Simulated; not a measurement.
# Rh: electron–phonon coupling and the meshes behind it

Rhodium (Rh), cubic, space group Fm3̄m (No. 225), with a = 3.830 Å. Computed with PBE. λ is the coupling constant of electrons and phonons, and the mesh of the coupling is the one on which the scattering of electrons was summed.

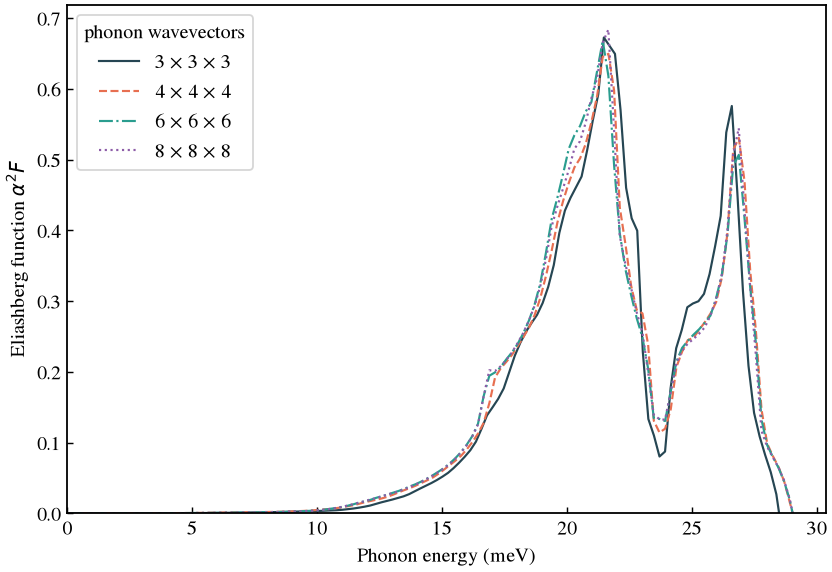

| phonon wavevectors | k-points | mesh of the coupling | λ | resistivity at 300 K (μΩ cm) |
| --- | --- | --- | --- | --- |
| 3 × 3 × 3 | 9 × 9 × 9 | 16 × 16 × 16 | 0.375 | 5.26 |
| 4 × 4 × 4 | 12 × 12 × 12 | 20 × 20 × 20 | 0.385 | 5.02 |
| 6 × 6 × 6 | 24 × 24 × 24 | 32 × 32 × 32 | 0.393 | 4.94 |
| 8 × 8 × 8 | 24 × 24 × 24 | 44 × 44 × 44 | 0.393 | 4.83 |

From the coarsest to the finest set of meshes λ goes from 0.375 to 0.393; the last step changes it by 0.1 %. The table tells which of the meshes change from run to run. How far the last value still is from that of endlessly fine meshes can't be read off these runs.

Wall times of the underlying runs (DFPT phonons and electron-phonon coupling, PBE, Rh, 1 atom, cutoff 420 eV), all on 1 × NVIDIA GB200 (shared by up to 2 runs) with 16 threads of Arm Neoverse V2, shared host:

| k-mesh | q-mesh | dense mesh | wall time |
| --- | --- | --- | --- |
| 9×9×9 | 3×3×3 | 16×16×16 | 22 s |
| 12×12×12 | 4×4×4 | 20×20×20 | 38 s |
| 24×24×24 | 6×6×6 | 32×32×32 | 2.6 min |
| 24×24×24 | 8×8×8 | 44×44×44 | 9.7 min |
